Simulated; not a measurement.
# I_O (+1) in a 64-atom cell of LiLaO2 (P2_1/c)

Aim: the structure, spin and electronic states of I_O in LiLaO2 (P2_1/c) with charge +1. The model is a cell of 64 host atoms with 1 O taken out and 1 I put in.

Main program and level: unnamed code; plane-wave PAW DFT, PBEsol; relaxation and single points of a defect supercell at fixed charge in a uniform background.

## 1. The starting structure

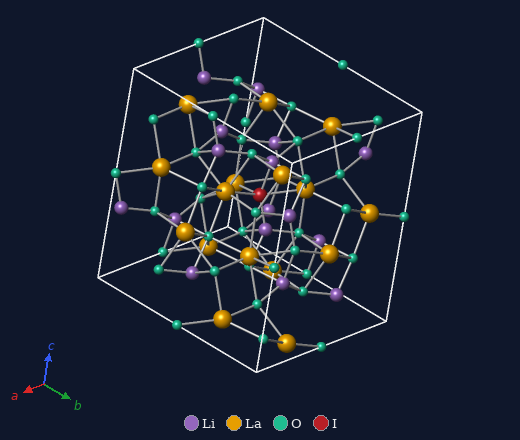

Start, viewed slightly off an axis; lithium purple, lanthanum orange, oxygen teal, iodine red. Bonds to atoms that aren't drawn are left out. Some periodic images of atoms are drawn too.

The cell holds 64 atoms: 16 Li, 16 La, 31 O and 1 I. Its edges and angles: a = 10.981 Å, b = 9.563 Å, c = 10.981 Å, α = 111.2°, β = 111.8°, γ = 111.1°. It derives from LiLaO2 (space group P2_1/c). Nearest the centre at fractional (0.417, 0.315, 0.529): I57 at 0.00 Å, Li1 at 1.91 Å, Li7 at 1.99 Å, La23 at 2.41 Å, La25 at 2.45 Å, La17 at 2.50 Å, Li12 at 2.87 Å, O40 at 3.02 Å. The cell carries charge +1.

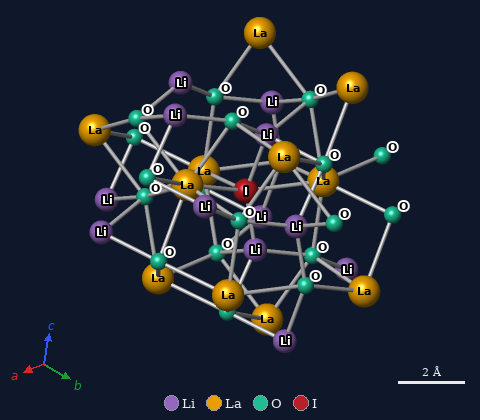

The atoms within 5 Å of the centre.

The host's dielectric constants go in as inputs: (4.50, 4.58, 4.51) for the electrons alone, principal values (19.87, 20.07, 24.42) with the ions, from a response run on this crystal (DFPT, PBEsol) at that run's own cell.

The cell's shortest repeat is 9.6 Å.

## 2. Relaxing the atoms, PBEsol

Each atom starts 0.05 Å or so off its site in a random direction. Forces are taken at one point at (¼, ¼, ¼). The cell holds 1 electron fewer than the neutral one, with a uniform background that keeps it neutral on the whole.

qp1.relax/input.yaml

```yaml
crystal:
  lattice:
    - [-7.10172383, 6.15869257, 5.67639954]
    - [4.55785073, -6.15869257, 5.72242795]
    - [7.10172383, 6.15869257, -5.67639954]
  atoms:
    - { symbol: Li, position: [0.33570452, 0.3238903, 0.34722589] }
    - { symbol: Li, position: [0.33570452, 0.8238903, 0.84722589] }
    - { symbol: Li, position: [0.83570452, 0.3238903, 0.84722589] }
    - { symbol: Li, position: [0.83570452, 0.8238903, 0.34722589] }
    - { symbol: Li, position: [0.02333559, 0.4261097, 0.26181421] }
    - { symbol: Li, position: [0.02333559, 0.9261097, 0.76181421] }
    - { symbol: Li, position: [0.52333559, 0.4261097, 0.76181421] }
    - { symbol: Li, position: [0.52333559, 0.9261097, 0.26181421] }
    - { symbol: Li, position: [0.16429548, 0.1761097, 0.65277411] }
    - { symbol: Li, position: [0.16429548, 0.6761097, 0.15277411] }
    - { symbol: Li, position: [0.66429548, 0.1761097, 0.15277411] }
    - { symbol: Li, position: [0.66429548, 0.6761097, 0.65277411] }
    - { symbol: Li, position: [0.47666441, 0.0738903, 0.73818579] }
    - { symbol: Li, position: [0.47666441, 0.5738903, 0.23818579] }
    - { symbol: Li, position: [0.97666441, 0.0738903, 0.23818579] }
    - { symbol: Li, position: [0.97666441, 0.5738903, 0.73818579] }
    - { symbol: La, position: [0.31346854, 0.49787746, 0.61403179] }
    - { symbol: La, position: [0.31346854, 0.99787746, 0.11403179] }
    - { symbol: La, position: [0.81346854, 0.49787746, 0.11403179] }
    - { symbol: La, position: [0.81346854, 0.99787746, 0.61403179] }
    - { symbol: La, position: [0.11615433, 0.25212254, 0.06559107] }
    - { symbol: La, position: [0.11615433, 0.75212254, 0.56559107] }
    - { symbol: La, position: [0.61615433, 0.25212254, 0.56559107] }
    - { symbol: La, position: [0.61615433, 0.75212254, 0.06559107] }
    - { symbol: La, position: [0.18653146, 0.00212254, 0.38596821] }
    - { symbol: La, position: [0.18653146, 0.50212254, 0.88596821] }
    - { symbol: La, position: [0.68653146, 0.00212254, 0.88596821] }
    - { symbol: La, position: [0.68653146, 0.50212254, 0.38596821] }
    - { symbol: La, position: [0.38384567, 0.24787746, 0.93440893] }
    - { symbol: La, position: [0.38384567, 0.74787746, 0.43440893] }
    - { symbol: La, position: [0.88384567, 0.24787746, 0.43440893] }
    - { symbol: La, position: [0.88384567, 0.74787746, 0.93440893] }
    - { symbol: O, position: [0.12729314, 0.05250471, 0.16469353] }
    - { symbol: O, position: [0.12729314, 0.55250471, 0.66469353] }
    - { symbol: O, position: [0.62729314, 0.05250471, 0.66469353] }
    - { symbol: O, position: [0.62729314, 0.55250471, 0.16469353] }
    - { symbol: O, position: [0.11218881, 0.19749529, 0.82478842] }
    - { symbol: O, position: [0.11218881, 0.69749529, 0.32478842] }
    - { symbol: O, position: [0.61218881, 0.19749529, 0.32478842] }
    - { symbol: O, position: [0.61218881, 0.69749529, 0.82478842] }
    - { symbol: O, position: [0.37270686, 0.44749529, 0.83530647] }
    - { symbol: O, position: [0.37270686, 0.94749529, 0.33530647] }
    - { symbol: O, position: [0.87270686, 0.44749529, 0.33530647] }
    - { symbol: O, position: [0.87270686, 0.94749529, 0.83530647] }
    - { symbol: O, position: [0.38781119, 0.30250471, 0.17521158] }
    - { symbol: O, position: [0.38781119, 0.80250471, 0.67521158] }
    - { symbol: O, position: [0.88781119, 0.30250471, 0.67521158] }
    - { symbol: O, position: [0.88781119, 0.80250471, 0.17521158] }
    - { symbol: O, position: [0.08328271, 0.18499896, 0.47130777] }
    - { symbol: O, position: [0.08328271, 0.68499896, 0.97130777] }
    - { symbol: O, position: [0.58328271, 0.18499896, 0.97130777] }
    - { symbol: O, position: [0.58328271, 0.68499896, 0.47130777] }
    - { symbol: O, position: [0.28630881, 0.06500104, 0.64828375] }
    - { symbol: O, position: [0.28630881, 0.56500104, 0.14828375] }
    - { symbol: O, position: [0.78630881, 0.06500104, 0.14828375] }
    - { symbol: O, position: [0.78630881, 0.56500104, 0.64828375] }
    - { symbol: O, position: [0.41671729, 0.31500104, 0.52869223] }
    - { symbol: O, position: [0.41671729, 0.81500104, 0.02869223] }
    - { symbol: O, position: [0.91671729, 0.31500104, 0.02869223] }
    - { symbol: O, position: [0.91671729, 0.81500104, 0.52869223] }
    - { symbol: O, position: [0.21369119, 0.43499896, 0.35171625] }
    - { symbol: O, position: [0.21369119, 0.93499896, 0.85171625] }
    - { symbol: O, position: [0.71369119, 0.43499896, 0.85171625] }
    - { symbol: O, position: [0.71369119, 0.93499896, 0.35171625] }
  supercell: [1, 1, 1]
  defects: [{ substitution: { at: 56, symbol: I } }]
total_charge: 1
basis:
  ecutwfc: 420
  xc_grid: 2
hamiltonian:
  xc: pbesol
kpoints:
  mp_grid: { grid: [1, 1, 1], shift: [0.25, 0.25, 0.25] }
scf:
  occupations: { method: fixed }
  max_iter: 100
output:
  forces: true
  charged_corrections:
    epsilon: [4.5, 4.58, 4.51]
    static_epsilon: [[20.94, 0.0, 1.74], [0.0, 19.87, 0.0], [1.74, 0.0, 23.55]]
relax:
  f_tol: 0.02
  max_steps: 80
  random_displacement: { amplitude: 0.05, seed: 617 }
checkpoint:
  write: "../qp1.relax.run"
  compress: false
  write_wavefunctions: true
  write_every: 100000
```

On the command line:

```sh
$ dft run input.yaml --threads 4 --pin off --max-ram 7536MiB --backend cpu --events-out ev --progress --plain --runs-dir out
```

Numbers of over 12 decimals in the logs are rounded to 6 here.

Output:

```text
[... repeated set-up lines and file paths are left out, and long positions are rounded to six places ...]
Engine: dft, aarch64-unknown-linux-gnu
Pseudopotentials: kind: paw
Pseudopotential: Li, paw, valence charge 3, recommended cutoff 420 eV (normal), Li.paw
Pseudopotential: La, paw, valence charge 11, recommended cutoff 420 eV (normal), La.paw
Pseudopotential: O, paw, valence charge 6, recommended cutoff 420 eV (normal), O.paw
Pseudopotential: I, paw, valence charge 17, recommended cutoff 420 eV (normal), I.paw
Functional definition: PBEsol
  exchange = pbesol_x
  correlation = pbesol_c
Crystal: 64 atoms, lattice volume = 819.245 Å³
Basis set: ecut = 420 eV, 16015 PW (Γ), exchange–correlation on 150×128×150 points (8 copies of the dense FFT grid, shifted against one another)
Bands: 277, of which v1, the nominal top of the filled ones, is band 213 counted from 1 (212 counted from 0)
Symmetry: 1 space group operations
k-points: 1
Non-local potential: Li, projectors of the file, l = 0: 3, l = 1: 2, l = 2: 1
Non-local potential: La, projectors of the file, l = 0: 3, l = 1: 2, l = 2: 2, l = 3: 3
Non-local potential: O, projectors of the file, l = 0: 2, l = 1: 2, l = 2: 1
Non-local potential: I, projectors of the file, l = 0: 2, l = 1: 2, l = 2: 2, l = 3: 2
PAW form: soft (Blöchl's): semilocal exchange-correlation on the pseudo side does not see the compensation charge
PAW frozen core: La, regenerated for the run's functional, and the local potential with it (the file was generated under x = pbe(κ = 0.804, μ = 0.219515), c = pbe(β = 0.066725))
PAW frozen core: O, regenerated for the run's functional, and the local potential with it (the file was generated under x = pbe(κ = 0.804, μ = 0.219515), c = pbe(β = 0.066725))
PAW frozen core: I, regenerated for the run's functional, and the local potential with it (the file was generated under x = pbe(κ = 0.804, μ = 0.219515), c = pbe(β = 0.066725))
PAW one-centre angular grid: Li, 110 points (default); XC on 64 Gauss nodes
PAW one-centre angular grid: La, 590 points (default); XC on 64 Gauss nodes
PAW one-centre angular grid: O, 110 points (default); XC on 64 Gauss nodes
PAW one-centre angular grid: I, 590 points (default); XC on 64 Gauss nodes
Initial density: superposition of atomic densities (neutral atoms scaled as one to the charged cell's electrons: chi_scale 0, normalization atom), corrected by the library's trained network
Initial wavefunctions: pseudopotential atomic-orbital guess
Functional: x = pbesol(κ = 0.804, μ = 0.123457), c = pbesol(β = 0.046)
SCF iter   1: F=—  HF=-126747.344546 eV  |F-HF|=—  |Δ(HF+E_count)|=         —  Δρ=1.18e-2  dr2=1.09e0  ethr=1.77e-3  ⟨swp⟩=6.0  Hψ=994  notcnv=0  defer=62
preconditioner: auto → Resta (q_TF=auto, 2.447 Å⁻¹)  ε∞=5.1  [insulator: Δε(μ)=2.688 eV  Ē_g=12.073 eV  n_scr=206 (ndim 8)  ℏωp=24.3 eV  f_vac=0.000  ε∞_Penn≈5.1]
SCF iter   2: F=—  HF=-126747.129710 eV  |F-HF|=—  |Δ(HF+E_count)|=   2.15e-1  Δρ=4.54e-3  dr2=1.10e-1  ethr=2.56e-4  ⟨swp⟩=3.0  Hψ=482  notcnv=0  defer=62
SCF iter   3: F=—  HF=-126747.108480 eV  |F-HF|=—  |Δ(HF+E_count)|=   2.12e-2  Δρ=1.56e-3  dr2=1.67e-2  ethr=2.58e-5  ⟨swp⟩=3.0  Hψ=317  notcnv=0  defer=62
SCF iter   4: F=—  HF=-126747.106979 eV  |F-HF|=—  |Δ(HF+E_count)|=   1.50e-3  Δρ=3.80e-4  dr2=1.06e-3  ethr=3.93e-6  ⟨swp⟩=3.0  Hψ=397  notcnv=0  defer=62
SCF iter   5: F=—  HF=-126747.106977 eV  |F-HF|=—  |Δ(HF+E_count)|=   1.30e-6  Δρ=2.24e-4  dr2=3.85e-4  ethr=2.49e-7  ⟨swp⟩=2.0  Hψ=492  notcnv=0  defer=62
SCF iter   6: F=—  HF=-126747.106931 eV  |F-HF|=—  |Δ(HF+E_count)|=   4.59e-5  Δρ=5.03e-5  dr2=2.63e-5  ethr=9.03e-8  ⟨swp⟩=2.0  Hψ=310  notcnv=0  defer=62
SCF iter   7: F=-126747.106933 eV  HF=-126747.106933 eV  |F-HF|=3.79e-7  |Δ(HF+E_count)|=   1.53e-6  Δρ=1.50e-5  dr2=2.44e-6  ethr=2.35e-9  ⟨swp⟩=4.0  Hψ=920  notcnv=0
SCF 1 converged in 7 iterations: F = -126747.106933 eV  dr2 = 2.44e-6
  greatest PAW one-centre occupation: 1.000 electrons in one spin orbital (limit 2), on the Li atom at site 0 (counted from 0), in its partial waves of l = 0
relax step   1: F+E_penalty+E_count = -126747.10693260 eV  Δ(F+E_penalty+E_count) = +0.000e0 eV  max|allowed force component| = 9.366e0 eV/Å  Δτ_max = 0.0000 Å  (7 SCF iters, dr2 threshold 1.00e-5 eV, accepted)
[... the SCF cycles and remarks between the steps are left out from here to the last step ...]
relax step   2: F+E_penalty+E_count = -126752.26439105 eV  Δ(F+E_penalty+E_count) = -5.157e0 eV  max|allowed force component| = 4.387e0 eV/Å  Δτ_max = 0.1950 Å  (7 SCF iters, dr2 threshold 1.00e-4 eV, accepted)
relax step   3: F+E_penalty+E_count = -126754.71589466 eV  Δ(F+E_penalty+E_count) = -2.452e0 eV  max|allowed force component| = 1.697e0 eV/Å  Δτ_max = 0.1948 Å  (7 SCF iters, dr2 threshold 1.00e-4 eV, accepted)
relax step   4: F+E_penalty+E_count = -126755.34939602 eV  Δ(F+E_penalty+E_count) = -6.335e-1 eV  max|allowed force component| = 4.814e-1 eV/Å  Δτ_max = 0.2000 Å  (6 SCF iters, dr2 threshold 1.00e-4 eV, accepted)
relax step   5: F+E_penalty+E_count = -126755.63561702 eV  Δ(F+E_penalty+E_count) = -2.862e-1 eV  max|allowed force component| = 3.258e-1 eV/Å  Δτ_max = 0.1951 Å  (7 SCF iters, dr2 threshold 1.86e-5 eV, accepted)
relax step   6: F+E_penalty+E_count = -126755.79609887 eV  Δ(F+E_penalty+E_count) = -1.605e-1 eV  max|allowed force component| = 5.405e-1 eV/Å  Δτ_max = 0.2000 Å  (7 SCF iters, dr2 threshold 8.54e-6 eV, accepted)
relax step   7: F+E_penalty+E_count = -126755.99237958 eV  Δ(F+E_penalty+E_count) = -1.963e-1 eV  max|allowed force component| = 6.603e-1 eV/Å  Δτ_max = 0.1955 Å  (5 SCF iters, dr2 threshold 1.00e-4 eV, accepted)
relax step   8: F+E_penalty+E_count = -126756.19317602 eV  Δ(F+E_penalty+E_count) = -2.008e-1 eV  max|allowed force component| = 4.411e-1 eV/Å  Δτ_max = 0.2000 Å  (6 SCF iters, dr2 threshold 1.00e-4 eV, accepted)
relax step   9: F+E_penalty+E_count = -126756.33360786 eV  Δ(F+E_penalty+E_count) = -1.404e-1 eV  max|allowed force component| = 4.122e-1 eV/Å  Δτ_max = 0.1949 Å  (6 SCF iters, dr2 threshold 8.69e-5 eV, accepted)
relax step  10: F+E_penalty+E_count = -126756.44319869 eV  Δ(F+E_penalty+E_count) = -1.096e-1 eV  max|allowed force component| = 1.569e-1 eV/Å  Δτ_max = 0.2000 Å  (6 SCF iters, dr2 threshold 7.58e-5 eV, accepted)
relax step  11: F+E_penalty+E_count = -126756.48197264 eV  Δ(F+E_penalty+E_count) = -3.877e-2 eV  max|allowed force component| = 1.734e-1 eV/Å  Δτ_max = 0.1981 Å  (7 SCF iters, dr2 threshold 3.57e-6 eV, accepted)
relax step  12: F+E_penalty+E_count = -126756.47509968 eV  Δ(F+E_penalty+E_count) = +6.873e-3 eV  max|allowed force component| = 2.586e-1 eV/Å  Δτ_max = 0.1728 Å  (7 SCF iters, dr2 threshold 4.36e-6 eV, rejected (line search))
relax step  13: F+E_penalty+E_count = -126756.51185529 eV  Δ(F+E_penalty+E_count) = -2.988e-2 eV  max|allowed force component| = 8.610e-2 eV/Å  Δτ_max = 0.0855 Å  (8 SCF iters, accepted)
relax step  14: F+E_penalty+E_count = -126756.52999512 eV  Δ(F+E_penalty+E_count) = -1.814e-2 eV  max|allowed force component| = 7.529e-2 eV/Å  Δτ_max = 0.1000 Å  (7 SCF iters, dr2 threshold 1.83e-6 eV, accepted)
relax step  15: F+E_penalty+E_count = -126756.55275398 eV  Δ(F+E_penalty+E_count) = -2.276e-2 eV  max|allowed force component| = 8.978e-2 eV/Å  Δτ_max = 0.1465 Å  (7 SCF iters, dr2 threshold 1.40e-6 eV, accepted)
relax step  16: F+E_penalty+E_count = -126756.57890410 eV  Δ(F+E_penalty+E_count) = -2.615e-2 eV  max|allowed force component| = 8.961e-2 eV/Å  Δτ_max = 0.2000 Å  (7 SCF iters, dr2 threshold 6.16e-6 eV, accepted)
relax step  17: F+E_penalty+E_count = -126756.56629373 eV  Δ(F+E_penalty+E_count) = +1.261e-2 eV  max|allowed force component| = 2.429e-1 eV/Å  Δτ_max = 0.1389 Å  (7 SCF iters, dr2 threshold 8.00e-6 eV, rejected (line search))
relax step  18: F+E_penalty+E_count = -126756.58787899 eV  Δ(F+E_penalty+E_count) = -8.975e-3 eV  max|allowed force component| = 3.028e-2 eV/Å  Δτ_max = 0.0694 Å  (8 SCF iters, accepted)
relax step  19: F+E_penalty+E_count = -126756.59250343 eV  Δ(F+E_penalty+E_count) = -4.624e-3 eV  max|allowed force component| = 2.562e-2 eV/Å  Δτ_max = 0.1000 Å  (8 SCF iters, accepted)
relax step  20: F+E_penalty+E_count = -126756.59191964 eV  Δ(F+E_penalty+E_count) = +5.838e-4 eV  max|allowed force component| = 7.421e-2 eV/Å  Δτ_max = 0.0423 Å  (7 SCF iters, rejected (line search))
relax step  21: F+E_penalty+E_count = -126756.59349229 eV  Δ(F+E_penalty+E_count) = -9.889e-4 eV  max|allowed force component| = 1.929e-2 eV/Å  Δτ_max = 0.0208 Å  (7 SCF iters, accepted)
relax step  22: F+E_penalty+E_count = -126756.59397645 eV  Δ(F+E_penalty+E_count) = -4.842e-4 eV  max|allowed force component| = 3.276e-2 eV/Å  Δτ_max = 0.0405 Å  (7 SCF iters, accepted)
relax step  23: F+E_penalty+E_count = -126756.59523681 eV  Δ(F+E_penalty+E_count) = -1.260e-3 eV  max|allowed force component| = 1.558e-2 eV/Å  Δτ_max = 0.0525 Å  (7 SCF iters, dr2 threshold 6.08e-7 eV, accepted)
iter 1 solved again at ethr=1.77e-11 eV; its pass at ethr=3.10e-3 eV (dr2=7.55e-8 eV) is discarded
SCF iter   1: F=—  HF=-126756.595211 eV  |F-HF|=—  |Δ(HF+E_count)|=         —  Δρ=3.11e-6  dr2=7.57e-8  ethr=1.77e-11  ⟨swp⟩=1.0  Hψ=629  notcnv=0  defer=58
SCF iter   2: F=-126756.595237 eV  HF=-126756.595237 eV  |F-HF|=1.27e-8  |Δ(HF+E_count)|=   2.54e-5  Δρ=1.74e-6  dr2=2.77e-8  ethr=1.77e-11  ⟨swp⟩=4.0  Hψ=915  notcnv=0
SCF 24 converged in 2 iterations: F = -126756.595237 eV  dr2 = 2.77e-8
relax step  24: F+E_penalty+E_count = -126756.59523683 eV  Δ(F+E_penalty+E_count) = -1.793e-8 eV  max|allowed force component| = 1.559e-2 eV/Å  Δτ_max = 0.0000 Å  (2 SCF iters, accepted)
NSCF: frozen V_eff on 1 k-points
the band table was solved once a step of the walk had ended and its energy, with any forces and stress, was formed, with the checks that follow a solve (1418 applications of the Hamiltonian). They found nothing against the state; [...]
SCF converged after 2 iterations
Free energy (F): -126756.595237 eV
Harris-Foulkes:  -126756.595237 eV  (|F-HF|=1.27e-8)
Internal energy: -126756.595237 eV  (E = F + TS)
E sigma→0 (E₀):  -126756.595237 eV
Fermi energy:    9.152424 eV
--- Per-component energies (eV) ---
  E_band       = -1437.633871
  E_kinetic    = 9093.746437
  E_local      = -17077.780938  (includes V_loc(G=0)·N_el)
  E_nonlocal   = 2447.849021
  E_hartree    = 6260.591599
  E_xc         = -4813.167609
  E_vxc        = -5661.329200  (∫ρ·V_xc dr)
  E_paw        = -95040.492093  (= ΣΔE_a)
  E_vpaw       = -2761.378216  (= ΣTr[D̂ρ^β])
  E_aug_tail   = 0.075222  (compensation charges beyond the density's cutoff)
  E_ewald      = -27631.635095
  E_core_change = 4.218219  (= ΣΔE_core)
  E_smearing   = -0.000000  (= −TS)
  E_closure    = 0.000000  (closes the sum)
  E_deformation_potential = 21.058906  (in the stress; not in F)
  Σ components = -126756.595237   (vs F -126756.595237, Δ=0.00e0)
--- Forces (eV/Å), atoms counted from 1 ---
  atom   1  Li    -0.00046324     0.00447663    -0.00640536
  atom   2  Li     0.00013207    -0.00210955    -0.00034728
  [... 4 atoms left out ...]
  atom   7  Li    -0.00317484    -0.00008846     0.00026662
  [... 4 atoms left out ...]
  atom  12  Li    -0.00605013    -0.00212880     0.00059125
  [... 4 atoms left out ...]
  atom  17  La     0.00060384     0.00021051    -0.00804201
  [... 5 atoms left out ...]
  atom  23  La     0.00660769     0.00035848     0.00177189
  [... 1 atom left out ...]
  atom  25  La    -0.00503362     0.00478197    -0.00382832
  [... 14 atoms left out ...]
  atom  40  O     -0.00023711     0.00106800     0.00192962
  [... 1 atom left out ...]
  atom  42  O      0.00333305     0.00563679    -0.00289403
  [... 6 atoms left out ...]
  atom  49  O     -0.00251813     0.00116694    -0.00221170
  [... 7 atoms left out ...]
  atom  57  I     -0.00039454    -0.01559456     0.00439996
  [... 7 atoms left out ...]
  max |Σ_I F_I| component: 1.33e-5 eV/Å
--- Charged-cell corrections in eV (Makov–Payne, q = +1.000 e, ε = [[20.940, 0.000, 1.740], [0.000, 19.870, 0.000], [1.740, 0.000, 23.550]]) ---
  F (periodic)     = -126756.595237  (uncorrected; the corrections below are reported, never added to it)
  E_corr1          = +0.103348  (monopole, q²α_M/2ε̄L, of the cell on which ε is isotropic)
  F Makov-Payne    = -126756.491889  (F + E_corr1; no measured alignment; for a localised charge, not one spread in a band: unchecked)
  no potential alignment in this run, which stands beside a crystal: run the host's input off dft write-host-input, and read the two finished runs by dft place-levels (neither reads a slab, a wire or a sheet, whose cell leaves a vacuum)
--- Band table (eV) ---
  k-point 0: bands = ["-34.8067", "-34.7988", "-34.7765", "-34.7598", [... 269 left out ...] "14.4697", "14.4785", "14.4798", "14.4916"]
--- Relaxed structure (24 steps of the walk, 21 accepted, 0 SCFs on fresh bases) ---
  F+E_penalty+E_count = -126756.59523683 eV   max|allowed force component| = 1.559e-2 eV/Å
  atoms:
    - { symbol: Li, position: [0.393322, 0.470379, 0.321402] }
    - { symbol: Li, position: [0.375939, 0.891328, 0.879876] }
    [... 4 atoms left out ...]
    - { symbol: Li, position: [0.480326, 0.350825, 0.752310] }
    [... 4 atoms left out ...]
    - { symbol: Li, position: [0.672024, 0.696981, 0.653813] }
    [... 4 atoms left out ...]
    - { symbol: La, position: [0.309491, 0.527148, 0.630969] }
    [... 5 atoms left out ...]
    - { symbol: La, position: [0.644952, 0.226887, 0.573834] }
    [... 1 atom left out ...]
    - { symbol: La, position: [0.157680, -0.032354, 0.366591] }
    [... 14 atoms left out ...]
    - { symbol: O, position: [0.607852, 0.713311, 0.824550] }
    [... 1 atom left out ...]
    - { symbol: O, position: [0.379353, 0.952085, 0.348187] }
    [... 6 atoms left out ...]
    - { symbol: O, position: [0.087927, 0.185261, 0.466376] }
    [... 7 atoms left out ...]
    - { symbol: I, position: [0.431382, 0.339741, 0.483575] }
    [... 7 atoms left out ...]
```

Run time: 3.6 min. Hardware: 4 threads of Arm Neoverse V2, shared host; peak memory 1.6 GiB; 14 min of CPU time.

(Continued in part 2 of 2.)

[Logs are printed without paths, hosts, clocks, repeated set-up lines and the standing remarks that a program may print on its own settings, such as how far it seeks lower states.]

[Hosts, paths, dates, database ids (printed as entryN), source tags and the programs' standing remarks are cut or masked in the printed files.]

[A defect's name tells the site on which it was built; relaxed atoms can leave that site.]

[For some hosts the program warned that the k-mesh of the response run may be too coarse for force constants and the static dielectric constant; such warnings are not shown here.]
